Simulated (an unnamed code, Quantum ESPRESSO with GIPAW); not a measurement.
# 1H and 17O NMR of substituted SrH4O3

The structure was built from a prototype and need not be the compound's stable phase.

Which local units give which NMR lines? A small periodic model is made and every site computed. The system is Ba2Sr2H16O12, made from SrH4O3: 2 of 4 Sr replaced by Ba at random.

## 1. DFT relaxation

Shieldings move by ppm for hundredths of an ångström, so the atoms must first be relaxed by DFT. Cell and atoms are free. D3 dispersion is added for the weak contacts.

This step: DFT, PBE-D3(BJ), plane waves, PAW, scalar-relativistic, relaxation; PAW set soft_1 (unnamed code).

Contents of input.yaml:

```yaml
crystal:
  lattice:
    - [7.375617, 0.0, 0.0]
    - [0.0, 6.664371, 0.0]
    - [-0.002575, 0.0, 6.162405]
  atoms:
    - { symbol: Ba, position: [0.498549, 0.751486, 0.362029] }
    - { symbol: Ba, position: [0.000469, 0.751309, 0.371594] }
    - { symbol: Sr, position: [0.999776, 0.253285, 0.630145] }
    - { symbol: Sr, position: [0.498122, 0.254141, 0.628583] }
    - { symbol: H, position: [0.247224, 0.103155, 0.291514] }
    - { symbol: H, position: [0.761427, 0.097055, 0.289471] }
    - { symbol: H, position: [0.253563, 0.601378, 0.699692] }
    - { symbol: H, position: [0.757372, 0.60702, 0.697199] }
    - { symbol: H, position: [0.247932, 0.098467, 0.963878] }
    - { symbol: H, position: [0.749512, 0.101107, 0.969872] }
    - { symbol: H, position: [0.250587, 0.598602, 0.030207] }
    - { symbol: H, position: [0.739002, 0.597313, 0.042215] }
    - { symbol: H, position: [0.400833, 0.325146, 0.128519] }
    - { symbol: H, position: [0.901184, 0.321543, 0.121316] }
    - { symbol: H, position: [0.099819, 0.329211, 0.123863] }
    - { symbol: H, position: [0.605557, 0.324202, 0.128218] }
    - { symbol: H, position: [0.099843, 0.827606, 0.878008] }
    - { symbol: H, position: [0.600843, 0.823842, 0.884948] }
    - { symbol: H, position: [0.392895, 0.827796, 0.880859] }
    - { symbol: H, position: [0.89798, 0.833671, 0.875665] }
    - { symbol: O, position: [0.244396, 0.037679, 0.439111] }
    - { symbol: O, position: [0.751794, 0.040848, 0.435449] }
    - { symbol: O, position: [0.26327, 0.533172, 0.564191] }
    - { symbol: O, position: [0.747377, 0.539016, 0.566751] }
    - { symbol: O, position: [0.254342, 0.234268, 0.931733] }
    - { symbol: O, position: [0.746545, 0.250862, 0.946225] }
    - { symbol: O, position: [0.250117, 0.74562, 0.047891] }
    - { symbol: O, position: [0.74435, 0.748987, 0.054709] }
    - { symbol: O, position: [0.996885, 0.37517, 0.215186] }
    - { symbol: O, position: [0.500789, 0.371838, 0.214232] }
    - { symbol: O, position: [0.494271, 0.875901, 0.790636] }
    - { symbol: O, position: [0.002314, 0.876692, 0.788809] }
kpoints:
  mp_grid: { grid: [2, 2, 2] }
scf:
  occupations: { method: fermi_dirac, width: 0.05 }
hamiltonian:
  xc: pbe
  dispersion: d3bj
  pseudopotentials: { kind: paw, paw: { folder: soft_1 } }
output:
  forces: true
  stress: true
relax:
  f_tol: 0.03
  max_steps: 100
  escape_saddle: false
  cell: { stress_tol: 0.3, fix: [] }
```

The run is started by

```sh
dft run input.yaml --threads 4 --pin off --max-ram 14336MiB --backend cpu --events-out ev --progress --plain --runs-dir out
```

Numbers of over 12 decimals in the logs are rounded to 6 here.

The program printed:

```text
Engine: dft, aarch64-unknown-linux-gnu
Pseudopotentials: kind: paw
Pseudopotential: Ba, paw, valence charge 10, recommended cutoff 420 eV (normal), soft_1/Ba.paw
Pseudopotential: Sr, paw, valence charge 10, recommended cutoff 420 eV (normal), soft_1/Sr.paw
Pseudopotential: H, paw, valence charge 1, recommended cutoff 420 eV (normal), soft_1/H.paw
Pseudopotential: O, paw, valence charge 6, recommended cutoff 420 eV (normal), soft_1/O.paw
Functional definition: PBE
  parameter kappa = 0.804
  parameter beta = 0.066725
  exchange = pbe_x(kappa = kappa, mu = beta*pi^2/3)
  correlation = pbe_c(beta = beta)
Crystal: 32 atoms, lattice volume = 302.906 Å³
Basis set: ecut = 420 eV, 5927 PW (Γ), exchange–correlation on 100×90×90 points (8 copies of the dense FFT grid, shifted against one another)
Bands: 96, of which v1, the nominal top of the filled ones, is band 64 counted from 1 (63 counted from 0)
Symmetry: 1 space group operations
Space group: P1 (ITA 1), of the structure as read, at distance tolerance 6.7e-5 Å
k-points: 8
Non-local potential: Ba, projectors of the file, l = 0: 3, l = 1: 2, l = 2: 2, l = 3: 2
Non-local potential: Sr, projectors of the file, l = 0: 3, l = 1: 2, l = 2: 2
Non-local potential: H, projectors of the file, l = 0: 2, l = 1: 1
Non-local potential: O, projectors of the file, l = 0: 2, l = 1: 2, l = 2: 1
PAW form: soft (Blöchl's): semilocal exchange-correlation on the pseudo side does not see the compensation charge
PAW one-centre angular grid: Ba, 194 points (default); XC on 64 Gauss nodes
PAW one-centre angular grid: Sr, 110 points (default); XC on 64 Gauss nodes
PAW one-centre angular grid: H, 110 points (default); XC on 64 Gauss nodes
PAW one-centre angular grid: O, 110 points (default); XC on 64 Gauss nodes
Initial density: superposition of atomic densities (chi_scale 0.1, normalization cell, long waves kept (reshape's long-wave potential 0.10 eV rms))
Initial wavefunctions: pseudopotential atomic-orbital guess
Functional: x = pbe(κ = 0.804, μ = 0.219515), c = pbe(β = 0.066725)
SCF iter   1: F=—  HF=-26084.525924 eV  |F-HF|=—  |Δ(HF+E_count)|=         —  Δρ=7.35e-2  dr2=3.33e1  ethr=3.10e-3  ⟨swp⟩=10.5  Hψ=4939  notcnv=0  defer=120
preconditioner: auto → Resta (q_TF=auto, 2.363 Å⁻¹)  ε∞=3.4  [insulator: Δε(μ)=2.915 eV  Ē_g=15.177 eV  σ=0.050 eV  W_gap=1.00  n_scr=72 (ndim 8)  ℏωp=23.4 eV  f_vac=0.000  D(μ)=0.00/eV (n_scr^D=0)  ε∞_Penn≈3.4]
SCF iter   2: F=—  HF=-26076.191650 eV  |F-HF|=—  |Δ(HF+E_count)|=    8.33e0  Δρ=4.15e-2  dr2=1.02e1  ethr=3.10e-3  ⟨swp⟩=3.2  Hψ=1494  notcnv=0  defer=202
SCF iter   3: F=—  HF=-26073.012695 eV  |F-HF|=—  |Δ(HF+E_count)|=    3.18e0  Δρ=2.85e-2  dr2=2.38e0  ethr=3.10e-3  ⟨swp⟩=4.1  Hψ=1538  notcnv=0  defer=208
SCF iter   4: F=—  HF=-26072.436684 eV  |F-HF|=—  |Δ(HF+E_count)|=   5.76e-1  Δρ=6.83e-3  dr2=1.28e-1  ethr=1.86e-3  ⟨swp⟩=3.0  Hψ=1412  notcnv=0  defer=208
SCF iter   5: F=—  HF=-26072.474191 eV  |F-HF|=—  |Δ(HF+E_count)|=   3.75e-2  Δρ=2.30e-3  dr2=1.27e-2  ethr=1.00e-4  ⟨swp⟩=3.0  Hψ=1070  notcnv=0  defer=208
SCF iter   6: F=—  HF=-26072.478939 eV  |F-HF|=—  |Δ(HF+E_count)|=   4.75e-3  Δρ=1.17e-3  dr2=3.09e-3  ethr=9.96e-6  ⟨swp⟩=2.5  Hψ=1109  notcnv=0  defer=208
SCF iter   7: F=—  HF=-26072.480134 eV  |F-HF|=—  |Δ(HF+E_count)|=   1.19e-3  Δρ=3.25e-4  dr2=2.82e-4  ethr=2.42e-6  ⟨swp⟩=2.0  Hψ=966  notcnv=0  defer=208
SCF iter   8: F=—  HF=-26072.480554 eV  |F-HF|=—  |Δ(HF+E_count)|=   4.20e-4  Δρ=1.73e-4  dr2=6.93e-5  ethr=2.20e-7  ⟨swp⟩=3.1  Hψ=1147  notcnv=0  defer=208
SCF iter   9: F=—  HF=-26072.480303 eV  |F-HF|=—  |Δ(HF+E_count)|=   2.51e-4  Δρ=3.53e-5  dr2=4.26e-6  ethr=5.41e-8  ⟨swp⟩=2.0  Hψ=1187  notcnv=0  defer=208
SCF iter  10: F=—  HF=-26072.480318 eV  |F-HF|=—  |Δ(HF+E_count)|=   1.51e-5  Δρ=2.87e-5  dr2=1.91e-6  ethr=3.33e-9  ⟨swp⟩=3.1  Hψ=1290  notcnv=0  defer=208
[...]
Harris-Foulkes:  -26073.502855 eV  (|F-HF|=9.54e-8)
Internal energy: -26073.502855 eV  (E = F + TS)
E sigma→0 (E₀):  -26073.502855 eV
Fermi energy:    5.714419 eV
--- Per-component energies (eV) ---
  E_band       = -663.298134
  E_kinetic    = 3039.884463
  E_local      = -7072.923102  (includes V_loc(G=0)·N_el)
  E_nonlocal   = 1294.942984
  E_hartree    = 2317.342100
  E_xc         = -1754.520303
  E_vxc        = -1854.824428  (∫ρ·V_xc dr)
  E_paw        = -17736.767613  (= ΣΔE_a)
  E_vpaw       = -705.057604  (= ΣTr[D̂ρ^β])
  E_aug_tail   = -0.005981  (compensation charges beyond the density's cutoff)
  E_ewald      = -6158.272996
  E_disp       = -3.182407  (pairwise vdW)
  E_smearing   = -0.000000  (= −TS)
  E_closure    = 0.000000  (closes the sum)
  Σ components = -26073.502855   (vs F -26073.502855, Δ=0.00e0)
--- Forces (eV/Å), atoms counted from 1 ---
  atom   1  Ba     0.00037923    -0.00611538    -0.00526444
  atom   2  Ba     0.00016584    -0.00642916    -0.00445431
  atom   3  Sr     0.00007067    -0.00347880     0.00838113
  atom   4  Sr     0.00018908    -0.00364308     0.00702521
  atom   5  H      0.00000560     0.00447574    -0.01348282
  atom   6  H     -0.00001900     0.00456491    -0.01328586
  atom   7  H     -0.00068545     0.00396668     0.01631535
  atom   8  H      0.00033337     0.00415872     0.01611032
  atom   9  H      0.00017401    -0.00092554     0.00199582
  atom  10  H      0.00014988    -0.00093670     0.00206258
  atom  11  H     -0.00001716    -0.01106600    -0.00415804
  atom  12  H      0.00010564    -0.01089584    -0.00444588
  atom  13  H     -0.00326339     0.00533619     0.00106112
  atom  14  H     -0.00378810     0.00539566     0.00092864
[...]
atom  28  O     -0.00023090     0.01453151    -0.00247206
  atom  29  O      0.00008565    -0.00556812    -0.00131738
  atom  30  O     -0.00030438    -0.00555069    -0.00138327
  atom  31  O     -0.00007883     0.00625061    -0.00367968
  atom  32  O      0.00029146     0.00669060    -0.00358540
  max |Σ_I F_I| component: 2.42e-5 eV/Å
--- Stress (GPa, compression-positive) ---
        0.076651       0.000134      -0.000100
        0.000134       0.077007       0.013358
       -0.000100       0.013358       0.061566
  P = ⅓ Tr σ = 0.0717 GPa (0.717 kbar)
--- Relaxed structure (8 steps of the walk, 8 accepted, 2 SCFs on fresh bases) ---
  F+E_penalty+E_count = -26073.50285526 eV   max|allowed force component| = 1.632e-2 eV/Å   (the final SCF, on the basis selected at the relaxed cell)
  cell:  # Å, volume = 319.3316 Å³
    - [7.566141, -9.498678734137463e-5, 0.00152384]
    - [-8.582701500647664e-5, 6.752417, -0.020681]
    - [-0.00136833, -0.019123, 6.250464]
  atoms:
    - { symbol: Ba, position: [0.499961, 0.756272, 0.359515] }
    - { symbol: Ba, position: [-3.761584651194303e-5, 0.756290, 0.359487] }
    - { symbol: Sr, position: [0.999963, 0.255015, 0.637999] }
    - { symbol: Sr, position: [0.499962, 0.255003, 0.638065] }
    - { symbol: H, position: [0.249994, 0.123819, 0.313884] }
    - { symbol: H, position: [0.749947, 0.123809, 0.313845] }
    - { symbol: H, position: [0.250022, 0.601393, 0.704765] }
    - { symbol: H, position: [0.749958, 0.601332, 0.704755] }
    - { symbol: H, position: [0.249917, 0.106046, 0.967640] }
    - { symbol: H, position: [0.749933, 0.106109, 0.967610] }
    - { symbol: H, position: [0.249950, 0.587612, 0.010131] }
    - { symbol: H, position: [0.749968, 0.587518, 0.010169] }
    - { symbol: H, position: [0.397111, 0.318875, 0.122632] }
    - { symbol: H, position: [0.897146, 0.318900, 0.122622] }
    - { symbol: H, position: [0.102813, 0.318881, 0.122611] }
    - { symbol: H, position: [0.602779, 0.318913, 0.122651] }
    - { symbol: H, position: [0.103009, 0.828025, 0.875301] }
    - { symbol: H, position: [0.603046, 0.827956, 0.875315] }
    - { symbol: H, position: [0.396951, 0.828014, 0.875304] }
    - { symbol: H, position: [0.896907, 0.827989, 0.875294] }
    - { symbol: O, position: [0.249973, 0.049502, 0.446726] }
    - { symbol: O, position: [0.749964, 0.049493, 0.446689] }
    - { symbol: O, position: [0.249973, 0.529032, 0.569392] }
    - { symbol: O, position: [0.749975, 0.529035, 0.569342] }
    - { symbol: O, position: [0.249962, 0.248640, 0.946752] }
    - { symbol: O, position: [0.749957, 0.248706, 0.946743] }
    - { symbol: O, position: [0.249977, 0.730550, 0.031615] }
    - { symbol: O, position: [0.749973, 0.730460, 0.031628] }
    - { symbol: O, position: [0.999986, 0.359204, 0.217366] }
    - { symbol: O, position: [0.499940, 0.359200, 0.217392] }
    - { symbol: O, position: [0.500012, 0.887890, 0.794745] }
    - { symbol: O, position: [-5.027155200667329e-5, 0.887903, 0.794734] }
[key lines of the parts left out:]
SCF converged after 4 iterations
Free energy (F): -26073.502855 eV
```

Wall time 42 s (4 threads of Arm Neoverse V1, shared host); peak memory 1 GiB; 2.6 min of CPU time.

Relaxation path:

```tsv
step	energy less that of the first step (eV)	largest force component (eV/Å)	pressure (GPa)	volume (Å³)
1	0.0000	2.6105	5.81	302.91
2	-0.4098	0.9819	-2.91	337.25
3	-0.8653	0.2785	0.72	313.10
4	-0.9518	0.1243	0.20	317.03
5	-0.9630	0.0683	0.00	318.12
6	-0.9660	0.0488	0.02	317.75
7	-0.9656	0.0198	-0.02	318.22
8*	-1.0207	0.0198	0.24	318.22
9	-1.0196	0.0164	0.07	319.33
10*	-1.0225	0.0163	0.07	319.33
```

Relaxation steps marked * repeat the geometry before them on a plane-wave basis chosen anew for their cell, so energy and pressure can jump there.

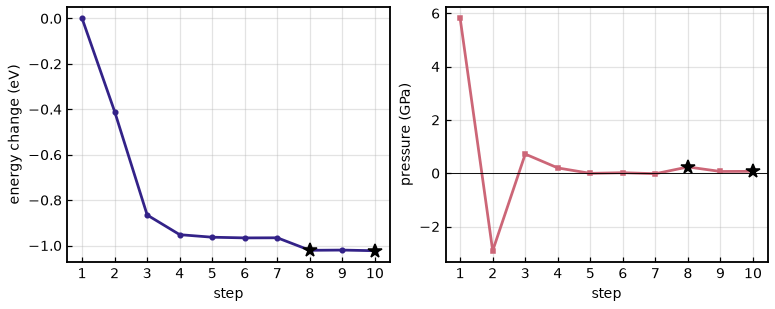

Energy and pressure along the relaxation. Stars mark steps on a basis chosen anew.

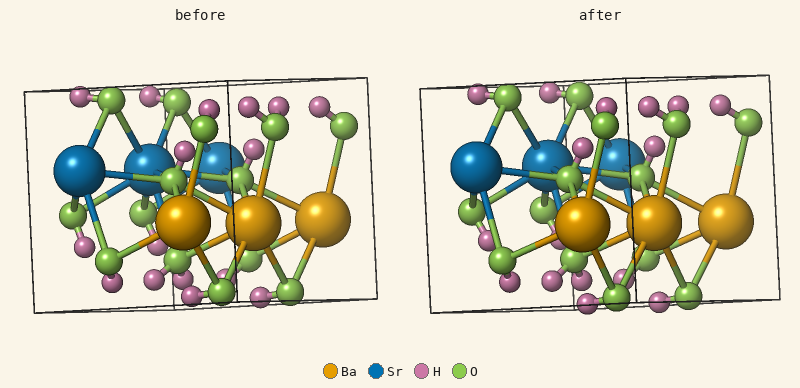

The structure before and after the relaxation, drawn at the same scale.

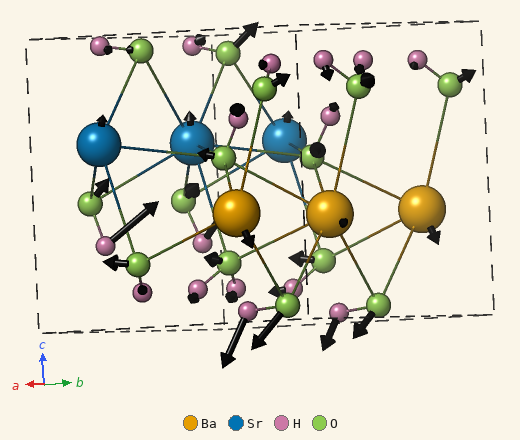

Displacements in the relaxation, exaggerated, measured against the changing cell; the longest in the cell stands for 0.25 Å. Some periodic images of atoms are drawn too.

```tsv
cell as run	before	after	change
a (Å)	7.376	7.566	+2.6 %
b (Å)	6.664	6.752	+1.3 %
c (Å)	6.162	6.250	+1.4 %
α (°)	90.00	90.35	+0.4 %
β (°)	90.02	90.00	-0.0 %
volume (Å³/atom)	9.47	9.98	+5.4 %
```

The atoms that moved most (Å, as changes of fractional coordinates times the final cell):

```tsv
atom	dx	dy	dz	length
H6	-0.087	0.180	0.152	0.251
H12	0.083	-0.066	-0.200	0.226
H5	0.021	0.139	0.139	0.198
O28	0.043	-0.125	-0.144	0.195
H11	-0.005	-0.074	-0.125	0.145
O27	-0.001	-0.101	-0.101	0.143
O25	-0.033	0.097	0.094	0.139
O29	0.023	-0.108	0.014	0.111
```

The relaxed structure:

```xyz
32
Lattice="7.5661 -0.0001 0.0015 -0.0001 6.7524 -0.0207 -0.0014 -0.0191 6.2505" Properties=species:S:1:pos:R:3 pbc="T T T"
Ba    3.7822    5.0997    2.2323
Ba   -0.0008    5.0999    2.2313
Sr    7.5650    1.7097    3.9840
Sr    3.7819    1.7096    3.9837
H     1.8911    0.8301    1.9597
H     5.6738    0.8299    1.9603
H     1.8907    4.0474    4.3931
H     5.6733    4.0469    4.3938
H     1.8896    0.6975    6.0464
H     5.6728    0.6979    6.0470
H     1.8911    3.9676    0.0516
H     5.6743    3.9669    0.0526
H     3.0044    2.1508    0.7605
H     6.7877    2.1509    0.7612
H     0.7777    2.1509    0.7599
H     4.5605    2.1510    0.7609
H     0.7781    5.5744    5.4541
H     4.5615    5.5739    5.4549
H     3.0021    5.5743    5.4545
H     6.7849    5.5741    5.4552
O     1.8907    0.3257    2.7916
O     5.6737    0.3256    2.7921
O     1.8905    3.5613    3.5484
O     5.6736    3.5613    3.5489
O     1.8899    1.6608    5.9129
O     5.6730    1.6612    5.9136
O     1.8913    4.9324    0.1829
O     5.6743    4.9317    0.1837
O     7.5657    2.4212    1.3527
O     3.7823    2.4213    1.3521
O     3.7820    5.9802    4.9499
O    -0.0015    5.9803    4.9491
```

(Continued in part 2 of 3.)

[Banner, clock, file and message-heading lines were taken out of the pw.x and gipaw.x logs.]

[Logs are printed without paths, hosts, clocks, repeated set-up lines and the standing remarks that a program may print on its own settings, such as how far it seeks lower states.]

[Hosts, paths, dates, database ids (printed as entryN), source tags and the programs' standing remarks are cut or masked in the printed files.]

[Where a shifted k mesh is named, it is that of the shielding runs; field gradients and relaxations by the unnamed code can have run on the unshifted mesh.]

[This study's Quantum ESPRESSO runs used a patched development version (8.0dev).]
